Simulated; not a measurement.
## A series of single points on Al₂O₃

System: Al₂O₃ (5 atoms in the cell).
Method: DFT PBEsol, scalar-relativistic, plane waves, PAW, no spin polarisation.

The 6 runs differ only in the geometry, by an even scaling of the cell at fixed fractional positions. The structure derives from a Materials Project entry.

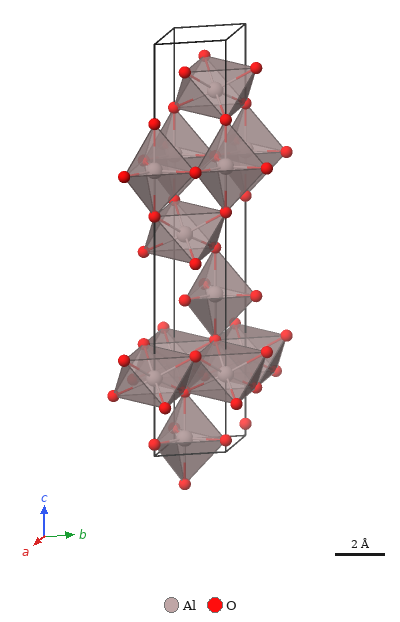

Figure 1. The structure of run 4 (polyhedral view of the cell 3 times as large as that of the calculation, set on its symmetry axes, seen slightly off an axis; polyhedra are completed across the faces of the cell).

**Input of run 4**
```yaml
crystal:
  lattice:
    - [1.5211668657, 0.8782460994, 5.8254039072]
    - [-1.5211668657, 0.8782460994, 5.8254039072]
    - [0.0, -1.7564921988, 5.8254039072]
  atoms:
    - { symbol: Al, position: [0.811088586, 0.811088586, 0.811088586] }
    - { symbol: Al, position: [0.3067248796, 0.3067248796, 0.3067248796] }
    - { symbol: O, position: [0.9717880947, 0.9717880947, 0.9717880947] }
    - { symbol: O, position: [0.4178820208, 0.4178820208, 0.4178820208] }
    - { symbol: O, position: [0.1935388047, 0.1935388047, 0.1935388047] }
basis:
  ecutwfc: 520.0
kpoints:
  mp_grid: { grid: [9, 9, 9] }
hamiltonian:
  xc: pbesol
scf:
  occupations: { method: gaussian, width: 0.05 }
output:
  forces: true
  stress: true
  eigenvalues: true
```

Command:
```bash
dft run input.yaml --threads 1 --pin off --max-ram 2048MiB --backend cpu --events-out ev --progress --plain --runs-dir out
```

Run 5 differs from it as follows:
```diff
-    - [1.5211668657, 0.8782460994, 5.8254039072]
-    - [-1.5211668657, 0.8782460994, 5.8254039072]
-    - [0.0, -1.7564921988, 5.8254039072]
+    - [1.534247605, 0.8857982678, 5.8754974187]
+    - [-1.534247605, 0.8857982678, 5.8754974187]
+    - [0.0, -1.7715965355, 5.8754974187]
```

**Results, with one run withheld**

| run | volume per atom (Å³) | free energy per atom, from the lowest run given (meV) | pressure (GPa) | gap on the mesh (eV) |
| --- | --- | --- | --- | --- |
| 1 | 8.369 | 47.94 | 22.34 | 4.83 |
| 2 | 8.611 | 20.65 | 13.99 | 4.57 |
| 3 | 9.097 | 0.00 | 0.25 | 4.09 |
| 4 | 9.339 | 3.96 | −5.36 | 3.87 |
| 5 | 9.582 | ? | ? | ? |
| 6 | 9.824 | 34.74 | −14.57 | 3.44 |

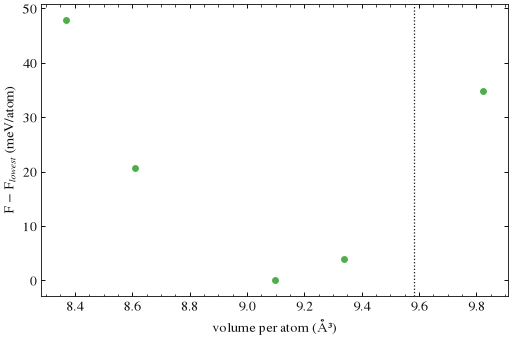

Figure 2. Free energy per atom of the runs given; the dotted line marks run 5.

Estimate the energy of run 5 from the others.

A cubic polynomial in V^(−2/3) (the Birch–Murnaghan form), fitted to the 5 runs given, misses them by under 0.01 meV per atom. With x = V^(−2/3) − 0.23072 Å⁻², it reads F = 0.53453 + 765.98 x + 2.7178e+05 x² − 15039 x³ (meV per atom). At run 5 it gives 15.90 meV per atom, and the run itself gives 15.90. The slope of the fit gives a pressure −dF/dV of −10.28 GPa there, and the run prints −10.28 GPa. The fit has its minimum at 9.107 Å³ per atom, where V d²F/dV² gives 224 GPa. Cell shape and fractional positions are held, so this is the stiffness under even scaling; the relaxed bulk modulus wasn't computed. The gap on the mesh goes, without turning, from 4.83 eV in run 1 to 3.44 eV in run 6; run 5 has 3.65 eV. These are gaps of this functional on this mesh, which can miss the band edges; they aren't the measured gap.

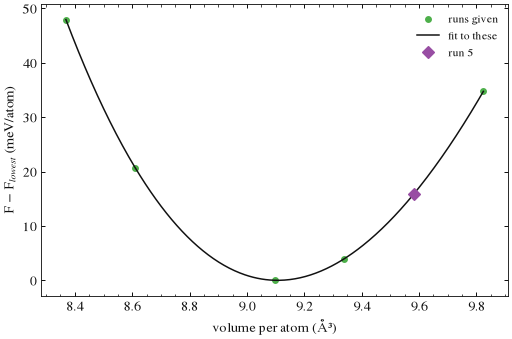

Figure 3. The fit and the withheld run.

**Output, shortened to warnings, some set-up lines, iterations and results (run 5)**
```
Basis set: ecut = 520 eV, 1293 PW (Γ), FFT grids on a1−a3, a2−a3, a3, exchange–correlation on 48×48×96 points (8 copies of the dense FFT grid, shifted against one another)
Symmetry: 6 space group operations
k-points: 85 of 729 (time reversal used)
Initial density: superposition of atomic densities (neutral atoms: chi_scale 0, normalization atom), corrected by the library's trained network
[...]
SCF iter   1: F=—  HF=-2738.793323 eV  |F-HF|=—  |Δ(HF+E_count)|=         —  Δρ=1.40e-2  dr2=7.63e-2  ethr=1.77e-3  ⟨swp⟩=5.9  Hψ=8313  notcnv=0
SCF iter   2: F=—  HF=-2738.771818 eV  |F-HF|=—  |Δ(HF+E_count)|=   2.15e-2  Δρ=1.94e-3  dr2=1.81e-3  ethr=3.18e-4  ⟨swp⟩=2.9  Hψ=3359  notcnv=0  defer=82
SCF iter   3: F=—  HF=-2738.771490 eV  |F-HF|=—  |Δ(HF+E_count)|=   3.28e-4  Δρ=7.53e-4  dr2=1.48e-4  ethr=7.56e-6  ⟨swp⟩=2.9  Hψ=2254  notcnv=0
SCF iter   4: F=—  HF=-2738.771486 eV  |F-HF|=—  |Δ(HF+E_count)|=   4.08e-6  Δρ=7.91e-5  dr2=1.95e-6  ethr=6.16e-7  ⟨swp⟩=2.0  Hψ=2166  notcnv=0
SCF iter   5: F=—  HF=-2738.771475 eV  |F-HF|=—  |Δ(HF+E_count)|=   1.15e-5  Δρ=1.28e-5  dr2=4.44e-8  ethr=8.12e-9  ⟨swp⟩=2.0  Hψ=2125  notcnv=0
SCF iter   6: F=-2738.771475 eV  HF=-2738.771475 eV  |F-HF|=2.23e-9  |Δ(HF+E_count)|=   1.21e-8  Δρ=3.39e-6  dr2=4.25e-9  ethr=1.85e-10  ⟨swp⟩=2.1  Hψ=4841  notcnv=0
SCF 1 converged in 6 iterations: F = -2738.771475 eV  dr2 = 4.25e-9
SCF converged after 6 iterations
Free energy (F): -2738.771475 eV
Harris-Foulkes:  -2738.771475 eV  (|F-HF|=2.23e-9)
Internal energy: -2738.771475 eV  (E = F + TS)
E sigma→0 (E₀):  -2738.771475 eV
Fermi energy:    8.769266 eV
--- Per-component energies (eV) ---
  E_band       = 3.496678
  E_kinetic    = 581.078622
  E_local      = -1059.503078  (includes V_loc(G=0)·N_el)
  E_nonlocal   = 163.180419
  E_hartree    = 388.632656
  E_xc         = -300.356452
  E_vxc        = -342.950716  (∫ρ·V_xc dr)
  E_paw        = -1367.540079  (= ΣΔE_a)
  E_vpaw       = -115.576002  (= ΣTr[D̂ρ^β])
  E_aug_tail   = 0.002256  (compensation charges beyond the density's cutoff)
  E_ewald      = -1144.409961
  E_core_change = 0.144142  (= ΣΔE_core)
  E_smearing   = -0.000000  (= −TS)
  E_closure    = 0.000000  (closes the sum)
  Σ components = -2738.771475   (vs F -2738.771475, Δ=0.00e0)
--- Forces (eV/Å), atoms counted from 1 ---
  atom   1  Al    -0.00000000    -0.00000000    -1.34337666
  atom   2  Al     0.00000000     0.00000000     0.71145187
  atom   3  O      0.00000000    -0.00000000    -0.29663511
  atom   4  O     -0.00000000     0.00000000     0.51966855
  atom   5  O      0.00000000     0.00000000     0.40888892
  max |Σ_I F_I| component: 2.43e-6 eV/Å
--- Stress (GPa, compression-positive) ---
      -10.229013      -0.000000       0.000000
       -0.000000     -10.229013      -0.000000
        0.000000      -0.000000     -10.381974
  P = ⅓ Tr σ = -10.2800 GPa (-102.800 kbar)
```

Timing: 6 timed runs behind this (PBEsol single point; inputs of 5 atoms) took 3.2 to 5.3 s of wall time each (median 4.8 s), on one thread of Intel Xeon 6975P-C (Granite Rapids). The hosts were shared, so the times are rough. The program was a development build.
